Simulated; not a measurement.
**ZrB2: convergence and level of theory in optics**

Aim: to see which settings the spectrum of ZrB2 depends on, and what each costs.

Main program and level: unnamed code; DFT, PBE, plane-wave PAW, default files, scalar-relativistic, independent-particle optical response without local fields.

## 1. The structure

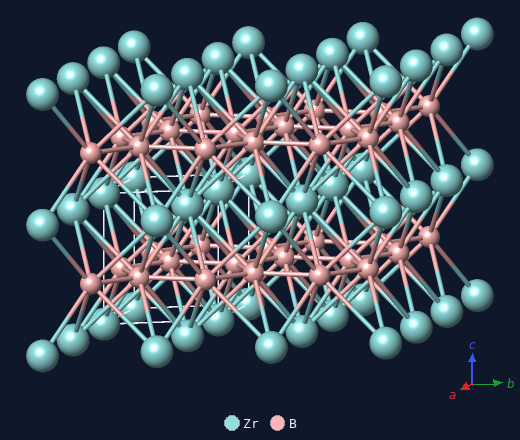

The cell as given, slightly off an axis (zirconium light teal, boron pink). 3×3×2 cells are drawn. Some periodic images of atoms are drawn too.

## 2. Spectrum

With the density converged, the vertical transitions are summed over the zone.

input.yaml reads:

```yaml
crystal:
  lattice:
    - [3.17, 0.0, 0.0]
    - [-1.585, 2.74530053, 0.0]
    - [0.0, 0.0, 3.533]
  atoms:
    - { symbol: Zr, position: [0.0, 0.0, 0.0] }
    - { symbol: B, position: [0.6666666667, 0.3333333333, 0.5] }
    - { symbol: B, position: [0.3333333333, 0.6666666667, 0.5] }
kpoints:
  mp_grid: { grid: [11, 11, 8] }
scf:
  occupations: { method: fermi_dirac, width: 0.05 }
hamiltonian:
  xc: pbe
  pseudopotentials: { kind: paw }
output:
  optics:
    e_range: [0, 20]
    de: 0.05
    sigma: 0.15
    drude_damping: 0.05
    nscf_kmesh: { grid: [12, 12, 10] }
    bands: { spectra_wanted_up_to: 20 }
```

The run is started by

```
$ dft run input.yaml --threads 4 --pin off --max-ram 8192MiB --backend cpu --events-out ev --progress --plain --runs-dir out
```

Numbers of over 12 decimals in the logs are rounded to 6 here.

The log of the run:

```text
[...]
Crystal: 3 atoms, lattice volume = 30.746 Å³
Basis set: ecut = 420 eV, 575 PW (Γ)
Bands: 13, of which v1, the nominal top of the filled ones, is band 9 counted from 1 (8 counted from 0)
[...]
Space group: P6/mmm (ITA 191), of the structure as read, at distance tolerance 3.1e-5 Å
k-points: 80 of 968
[...]
preconditioner: auto → none  [insulator: Δε(μ)=0.218 eV  Ē_g=8.843 eV  σ=0.050 eV  W_gap=0.79  n_scr=8 (ndim 8)  ℏωp=21.2 eV  f_vac=0.000  D(μ)=0.15/eV (n_scr^D=0)  ε∞_Penn≈6.7]
[...]
SCF 1 converged in 7 iterations: F = -4498.724096 eV  dr2 = 4.12e-12
[...]
SCF converged after 7 iterations
Free energy (F): -4498.724096 eV
[...]
Fermi energy:    15.649249 eV
[...]
(head of the table of spectra)
# intraband_term = drude
# n_periodic_directions = 3
# eps1_interband_at_0(xx yy zz xy xz yz) = 69.018052 69.018052 59.638858 0.000000 0.000000 0.000000
# eps1_interband_at_0_completed(xx yy zz) = 69.038543 69.038543 59.661042
# k_sum = mesh_cells
# eps2_relative_error = 0.0010
# drude_weight_relative_error = 0.0034
# eps1_interband_at_0_relative_error = 0.0161
# f_sum_interband_n_eff(xx yy zz) = 15.430023 15.430023 15.331617
# f_sum_interband_n_eff_momentum_only(xx yy zz) = 14.886754 14.886754 14.798091
# fermi_ev = 15.825777
# fermi_mp_grid = 12 12 10
# fermi_mp_shift = 0 0 0
# occupation_method = fermi_dirac
# smearing_width_ev = 5e-2
# drude_damping_ev = 5e-2
# drude_plasma_energy_squared_ev2(xx yy zz xy xz yz) = 19.843510 19.843510 17.820026 0.000000 0.000000 0.000000
# drude_plasma_energy_ev(xx yy zz) = 4.454605 4.454605 4.221377
# f_sum_intraband_n_eff(xx yy zz) = 0.442483 0.442483 0.397362
# f_sum_n_eff(xx yy zz) = 15.872507 15.872507 15.728979 of n_electrons = 18.000000
```

It took 61 s on 4 threads of Intel Xeon Platinum 8488C (Sapphire Rapids), shared host; peak memory 1.3 GiB.

Numbers from this step:

- main peak of the optical conductivity above 1 eV, first axis: 9.980 eV
- Drude plasma energy, first axis: 4.455 eV
- bands summed: 29
- spectra valid up to: 27.73 eV
- program's estimate of the k-sum error in Im epsilon: 0.1 %
- electrons in the f-sum: 15.87

Table of Im ε by photon energy; read off at these points:

| photon energy (eV) | E ∥ x or y | E ∥ z |
| --- | --- | --- |
| 1 | 32.1 | 27.4 |
| 2 | 22.5 | 23.2 |
| 3 | 13.7 | 14.4 |
| 4 | 11.3 | 13.3 |
| 5 | 8.59 | 8.91 |
| 6 | 8.43 | 8.13 |
| 7 | 8.17 | 8.92 |
| 8 | 7.63 | 7.85 |
| 9 | 8.09 | 6.88 |
| 10 | 7.33 | 5.55 |
| 11 | 3.63 | 2.89 |
| 12 | 2.97 | 2.35 |
| 13 | 2.11 | 1.65 |
| 14 | 1.63 | 1.46 |
| 15 | 1.06 | 0.957 |
| 16 | 0.786 | 0.693 |
| 17 | 0.672 | 0.486 |
| 18 | 0.546 | 0.532 |
| 19 | 0.431 | 0.389 |
| 20 | 0.359 | 0.378 |

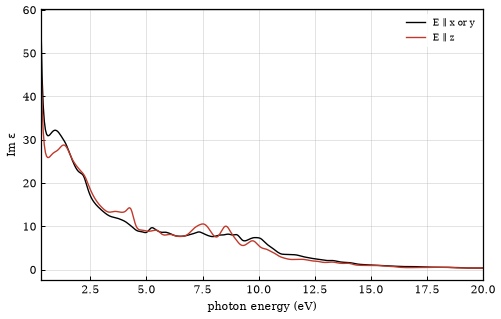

Im ε, plotted against photon energy.

## 3. Functional LDA

The cell stays as it is, so only the potential changes with the functional.

This step: DFT, LDA, plane-wave PAW, default files, scalar-relativistic, independent-particle optical response without local fields.

Edit input.yaml of step 2 so:

```diff
@@ -14,3 +14,3 @@
 hamiltonian:
-  xc: pbe
+  xc: lda
   pseudopotentials: { kind: paw }
```

The log of the run:

```text
[...]
Crystal: 3 atoms, lattice volume = 30.746 Å³
Basis set: ecut = 420 eV, 575 PW (Γ)
Bands: 13, of which v1, the nominal top of the filled ones, is band 9 counted from 1 (8 counted from 0)
[...]
k-points: 80 of 968
[...]
SCF 1 converged in 7 iterations: F = -4380.246598 eV  dr2 = 6.54e-12
[...]
SCF converged after 7 iterations
Free energy (F): -4380.246598 eV
[...]
Fermi energy:    15.373810 eV
[...]
(head of the table of spectra)
# intraband_term = drude
# n_periodic_directions = 3
[...]
# eps1_interband_at_0_completed(xx yy zz) = 69.694595 69.694595 59.959047
# k_sum = mesh_cells
# eps2_relative_error = 0.0010
# drude_weight_relative_error = 0.0034
# eps1_interband_at_0_relative_error = 0.0163
# f_sum_interband_n_eff(xx yy zz) = 15.424474 15.424474 15.322561
# f_sum_interband_n_eff_momentum_only(xx yy zz) = 14.915358 14.915358 14.824731
# fermi_ev = 15.550578
# fermi_mp_grid = 12 12 10
# fermi_mp_shift = 0 0 0
# occupation_method = fermi_dirac
# smearing_width_ev = 5e-2
# drude_damping_ev = 5e-2
[...]
# drude_plasma_energy_ev(xx yy zz) = 4.440317 4.440317 4.201081
# f_sum_intraband_n_eff(xx yy zz) = 0.439649 0.439649 0.393550
# f_sum_n_eff(xx yy zz) = 15.864123 15.864123 15.716112 of n_electrons = 18.000000
```

Run time: 61 s. Hardware: 4 threads; peak memory 1.3 GiB; 4 min of CPU time.

Numbers from this step:

- main peak of the optical conductivity above 1 eV, first axis: 9.916 eV
- Drude plasma energy, first axis: 4.440 eV
- spectra valid up to: 27.70 eV
- electrons in the f-sum: 15.86

The runs together, line E ∥ x or y. The Im ε, E ∥ x or y by photon energy; read off at these points:

| photon energy (eV) | base run | functional LDA |
| --- | --- | --- |
| 2 | 22.5 | 22.7 |
| 4 | 11.3 | 11.2 |
| 6 | 8.43 | 8.29 |
| 8 | 7.63 | 7.53 |
| 10 | 7.33 | 7.54 |
| 12 | 2.97 | 2.98 |
| 14 | 1.63 | 1.64 |
| 16 | 0.786 | 0.788 |
| 18 | 0.546 | 0.553 |
| 20 | 0.359 | 0.367 |

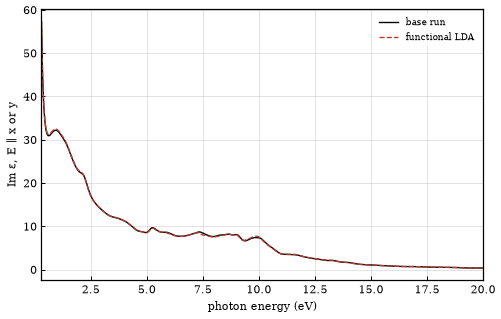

Im ε, E ∥ x or y, plotted against photon energy.

The conductivity's main peak above 1 eV goes from 9.98 to 9.92 eV and the Drude plasma energy along the first axis goes from 4.45 to 4.44 eV, at about the same cost.

## 4. Functional r2SCAN

The geometry of step 2 again, with the functional and the cutoff changed.

One rung up from the GGA: a meta-GGA.

This step: DFT, r2SCAN, plane-wave PAW, default files, scalar-relativistic, independent-particle optical response without local fields.

Edit input.yaml of step 3 so:

```diff
@@ -14,3 +14,3 @@
 hamiltonian:
-  xc: lda
+  xc: r2scan
   pseudopotentials: { kind: paw }
```

Total energies of two functionals don't compare. The cutoff isn't typed and follows the default for these files.

The log of the run:

```text
[...]
Crystal: 3 atoms, lattice volume = 30.746 Å³
Basis set: ecut = 500 eV, 787 PW (Γ), exchange–correlation on 96×96×108 points (64 copies of the dense FFT grid, shifted against one another)
Bands: 13, of which v1, the nominal top of the filled ones, is band 9 counted from 1 (8 counted from 0)
[...]
k-points: 80 of 968
[...]
SCF 1 converged in 9 iterations: F = -4511.335449 eV  dr2 = 9.39e-13
[...]
SCF converged after 9 iterations
Free energy (F): -4511.335449 eV
[...]
Fermi energy:    15.775493 eV
[...]
(head of the table of spectra)
# intraband_term = drude
# n_periodic_directions = 3
[...]
# eps1_interband_at_0_completed(xx yy zz) = 64.451927 64.451927 56.457568
# k_sum = mesh_cells
# eps2_relative_error = 0.0010
# drude_weight_relative_error = 0.0039
# eps1_interband_at_0_relative_error = 0.0157
# f_sum_interband_n_eff(xx yy zz) = 16.168092 16.168092 16.064961
# f_sum_interband_n_eff_momentum_only(xx yy zz) = 14.187003 14.187003 14.104244
# fermi_ev = 15.956217
# fermi_mp_grid = 12 12 10
# fermi_mp_shift = 0 0 0
# occupation_method = fermi_dirac
# smearing_width_ev = 5e-2
# drude_damping_ev = 5e-2
[...]
# drude_plasma_energy_ev(xx yy zz) = 4.595464 4.595464 4.381721
# f_sum_intraband_n_eff(xx yy zz) = 0.470909 0.470909 0.428122
# f_sum_n_eff(xx yy zz) = 16.639001 16.639001 16.493083 of n_electrons = 18.000000
```

It took 66 s on 4 threads; peak memory 1.4 GiB.

Read-outs, printed or worked out from the files:

```
main peak of the optical conductivity above 1 eV, first axis : 9.516 eV
Drude plasma energy, first axis                              : 4.595 eV
spectra valid up to                                          : 29.14 eV
electrons in the f-sum                                       : 16.64
```

The runs together, line E ∥ x or y. Table of Im ε, E ∥ x or y by photon energy; read off at these points:

| photon energy (eV) | base run | functional r2SCAN |
| --- | --- | --- |
| 1 | 32.1 | 30.1 |
| 2 | 22.5 | 21.7 |
| 3 | 13.7 | 13.7 |
| 4 | 11.3 | 11.0 |
| 5 | 8.59 | 8.26 |
| 6 | 8.43 | 8.01 |
| 7 | 8.17 | 7.35 |
| 8 | 7.63 | 7.96 |
| 9 | 8.09 | 7.74 |
| 10 | 7.33 | 6.10 |
| 11 | 3.63 | 5.40 |
| 12 | 2.97 | 3.25 |
| 13 | 2.11 | 2.52 |
| 14 | 1.63 | 1.92 |
| 15 | 1.06 | 1.41 |
| 16 | 0.786 | 1.01 |
| 17 | 0.672 | 0.739 |
| 18 | 0.546 | 0.624 |
| 19 | 0.431 | 0.511 |
| 20 | 0.359 | 0.423 |

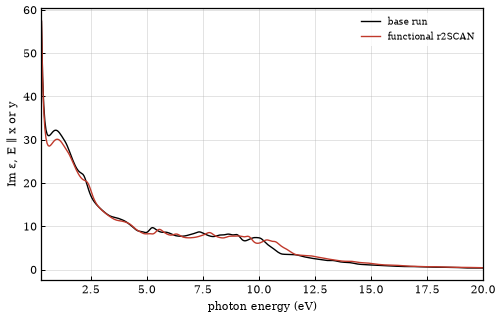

Im ε, E ∥ x or y, plotted against photon energy.

The conductivity's main peak above 1 eV goes from 9.98 to 9.52 eV and the Drude plasma energy along the first axis goes from 4.45 to 4.60 eV, at about the same cost.

## 5. Spin-orbit coupling

Spin-orbit coupling splits p, d and f bands, most on heavy atoms, and doubles the states to solve for.

This step: DFT, PBE, plane-wave PAW, default files, with spin-orbit coupling, independent-particle optical response without local fields.

Edit input.yaml of step 4 so:

```diff
@@ -14,4 +14,7 @@
 hamiltonian:
-  xc: r2scan
-  pseudopotentials: { kind: paw }
+  xc: pbe
+  pseudopotentials: { kind: paw_fr }
+magnetization:
+  noncollinear: true
+  spin_orbit: true
 output:
```

The log of the run:

```text
[...]
Crystal: 3 atoms, lattice volume = 30.746 Å³
Basis set: ecut = 420 eV, 575 PW (Γ)
Bands: 26, of which v1, the nominal top of the filled ones, is band 18 counted from 1 (17 counted from 0)
[...]
k-points: 80 of 968
[...]
SCF 1 converged in 9 iterations: F = -4499.578323 eV  dr2 = 2.62e-13
[...]
SCF converged after 9 iterations
Magnetization: |M| = 0.0000 μB,  M = (+0.0000, +0.0000, +0.0000) μB
[...]
Free energy (F): -4499.578323 eV
[...]
Fermi energy:    15.650790 eV
[...]
(head of the table of spectra)
# intraband_term = drude
# n_periodic_directions = 3
[...]
# eps1_interband_at_0_completed(xx yy zz) = 72.443510 72.443510 61.401707
# k_sum = mesh_cells
# eps2_relative_error = 0.0010
# drude_weight_relative_error = 0.0034
# eps1_interband_at_0_relative_error = 0.0176
# f_sum_interband_n_eff(xx yy zz) = 15.436446 15.436446 15.336231
# f_sum_interband_n_eff_momentum_only(xx yy zz) = 14.891308 14.891308 14.801114
# fermi_ev = 15.826906
# fermi_mp_grid = 12 12 10
# fermi_mp_shift = 0 0 0
# occupation_method = fermi_dirac
# smearing_width_ev = 5e-2
# drude_damping_ev = 5e-2
[...]
# drude_plasma_energy_ev(xx yy zz) = 4.427418 4.427418 4.202138
# f_sum_intraband_n_eff(xx yy zz) = 0.437098 0.437098 0.393748
# f_sum_n_eff(xx yy zz) = 15.873545 15.873545 15.729980 of n_electrons = 18.000000
```

It took 8.5 min on 4 threads; peak memory 2 GiB; 34 min of CPU time.

Numbers from this step:

- main peak of the optical conductivity above 1 eV, first axis: 9.993 eV
- Drude plasma energy, first axis: 4.427 eV
- bands summed: 58
- spectra valid up to: 27.73 eV
- electrons in the f-sum: 15.87

The runs together, line E ∥ x or y. Im ε, E ∥ x or y against photon energy; read off at these points:

| photon energy (eV) | base run | spin-orbit coupling |
| --- | --- | --- |
| 1 | 32.1 | 32.2 |
| 2 | 22.5 | 22.6 |
| 3 | 13.7 | 13.7 |
| 4 | 11.3 | 11.3 |
| 5 | 8.59 | 8.60 |
| 6 | 8.43 | 8.43 |
| 7 | 8.17 | 8.17 |
| 8 | 7.63 | 7.63 |
| 9 | 8.09 | 8.07 |
| 10 | 7.33 | 7.32 |
| 11 | 3.63 | 3.62 |
| 12 | 2.97 | 2.97 |
| 13 | 2.11 | 2.11 |
| 14 | 1.63 | 1.63 |
| 15 | 1.06 | 1.06 |
| 16 | 0.786 | 0.787 |
| 17 | 0.672 | 0.672 |
| 18 | 0.546 | 0.546 |
| 19 | 0.431 | 0.431 |
| 20 | 0.359 | 0.360 |

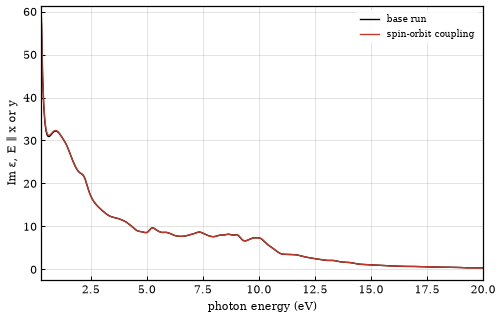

Im ε, E ∥ x or y, plotted against photon energy.

The conductivity's main peak above 1 eV hardly moves (9.980 to 9.993 eV) and the Drude plasma energy along the first axis goes from 4.45 to 4.43 eV, at 8.3 times the base run's time.

## 6. Runs side by side

Times are for 4 threads of Intel Xeon Platinum 8488C (Sapphire Rapids), shared host. The series side by side:

| no. | run | Drude plasma energy, first axis (eV) | main peak of the optical conductivity above 1 eV, first axis (eV) | time | memory (GiB) |
| --- | --- | --- | --- | --- | --- |
| 1 | spectrum | 4.455 | 9.980 | 61 s | 1.3 |
| 2 | functional LDA | 4.440 | 9.916 | 61 s | 1.3 |
| 3 | functional r2SCAN | 4.595 | 9.516 | 66 s | 1.4 |
| 4 | spin-orbit coupling | 4.427 | 9.993 | 8.5 min | 2.0 |

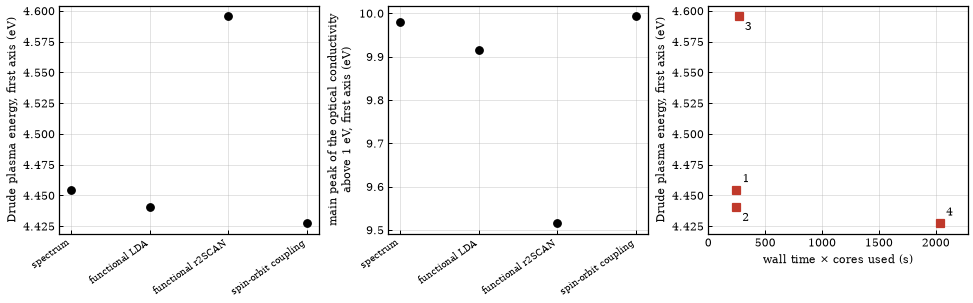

The series as plots; the last panel sets the first result against cost, with the runs numbered as in the table.

## 7. Results

- main peak of the optical conductivity above 1 eV, first axis: 9.98 eV
- Drude plasma energy, first axis: 4.45 eV

What this shows: The Drude plasma energy along the first axis moves most in “functional r2SCAN” (+3 %). It changes by under 1 % in “spin-orbit coupling” and “functional LDA”. Along x the bare Drude plasma energy is 4.5 eV; Re ε first rises through zero at 0.76 eV, far lower, because interband transitions screen the carriers. Im ε is 32 there, so the loss peak at that energy is weak. Across the runs of step 6 the Drude plasma energy, first axis runs from 4.43 eV (spin-orbit coupling) to 4.60 eV (functional r2SCAN), while the wall time spans a factor of 8.4. In the base run ε includes the program's bounded estimate of what the bands above those summed add. The carriers' damping of 0.05 eV is typed, not computed; at 0.8 eV the carriers give 6 % of Im ε along the first axis; the rest comes from the sum over bands, which at low energy also holds close bands and the noise of the mesh. The Fermi-Dirac width of 0.05 eV acts as an electron temperature of 580 K in the carriers' term.

[Logs are printed without paths, hosts, clocks, repeated set-up lines and the standing remarks that a program may print on its own settings, such as how far it seeks lower states.]

[Hosts, paths, dates, database ids (printed as entryN), source tags and the programs' standing remarks are cut or masked in the printed files.]
